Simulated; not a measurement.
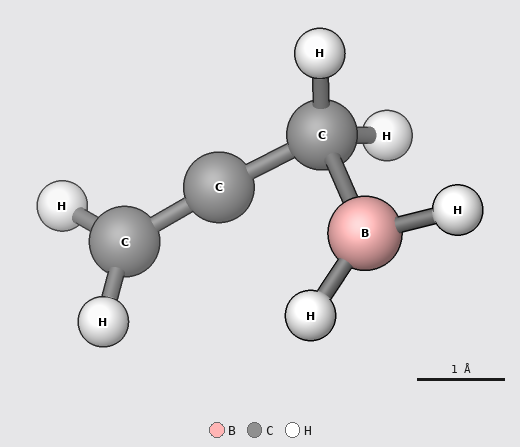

**Figure 1.** The structure as given in the input (ball-and-stick view, seen at a tilt). Bond lengths as drawn: B–C 1.66 Å, B–H 1.18 to 1.19 Å, C–C 1.28 to 1.37 Å and C–H 1.09 to 1.10 Å.

# Single-point calculation, with input and output: C$_{3}$H$_{6}$B (charge +1)

C$_{3}$H$_{6}$B, charge +1, SMILES BC[C+]=C, computed with RKS r2SCAN-D4/def2-TZVPP.

The geometry is a minimum found at another level. The geometry comes from this level: PBE0-D4/def2-TZVP.

Input
```yaml
crystal:
  periodic: [false, false, false]
  atoms:
    - {symbol: B, position_ang: [-1.229228, 0.490361, -0.670241]}
    - {symbol: C, position_ang: [-0.357585, -0.893099, -0.403638]}
    - {symbol: C, position_ang: [0.613382, -0.269934, 0.329490]}
    - {symbol: C, position_ang: [1.478345, 0.383457, 1.001883]}
    - {symbol: H, position_ang: [-2.192496, 0.256829, -1.322622]}
    - {symbol: H, position_ang: [-0.929540, 1.562370, -0.263883]}
    - {symbol: H, position_ang: [-0.081301, -1.259034, -1.399013]}
    - {symbol: H, position_ang: [-1.038613, -1.565710, 0.130230]}
    - {symbol: H, position_ang: [2.326277, -0.160400, 1.422730]}
    - {symbol: H, position_ang: [1.410769, 1.455161, 1.175053]}
basis:
  gaussian: {orbitals: def2-TZVPP}
total_charge: 1
hamiltonian: {xc: r2scan, dispersion: d4}
```

Hardware: 2 threads of Arm Neoverse V2, 23 GiB of memory available, shared host.

Run as:
```bash
dft run in.yaml --threads 2 --pin off --events-out ev --progress --plain --max-ram 4352MiB
```

The program's output
```
Functional definition: r2SCAN
  name "r2SCAN"
  cite "Furness, Kaplan, Ning, Perdew & Sun, J. Phys. Chem. Lett. 11, 8208 (2020) doi:10.1021/acs.jpclett.0c02405"
  cite "Furness, Kaplan, Ning, Perdew & Sun, J. Phys. Chem. Lett. 11, 9248 (2020) doi:10.1021/acs.jpclett.0c03077"
  parent r2scan
  parameter k0 = 0.174
  parameter k1 = 0.065
  parameter a1 = 4.9479
  exchange = r2scan_x(k0 = k0, k1 = k1, a1 = a1)
  correlation = r2scan_c
1063 factors; their error is unknown
mean field evaluation 1: about -3861.7524 eV, gradient 7.1e1 eV
mean field evaluation 2: about -3859.3384 eV, gradient 7.3e1 eV
mean field evaluation 4: about -3873.3317 eV, gradient 9.6e0 eV
mean field evaluation 8: about -3873.5627 eV, gradient 2.0e-1 eV
mean field evaluation 16: about -3873.5306 eV, gradient 2.2e-4 eV
mean field -3873.53062291 eV, -142.3496248187 hartree, gradient 2.2e-5 eV, S^2 0.000000; 0 other end points of the search recorded, 0 dependent functions left out
reference -3873.53063497 eV, -142.3496252617 hartree; 14, 14 occupied and 194, 194 virtual orbitals, 1063 factors
Total energy: -3873.56230663 eV, -142.3507891740 hartree
```

Key numbers

```tsv
quantity	value
outcome	converged
total energy	−3873.5623 eV
mean-field energy	−3873.5306 eV
dispersion energy	−0.0317 eV
SCF solution under orbital rotations	stable
wall time	4.3 s (CPU time 7.8 s)
peak memory	0.22 GiB
```
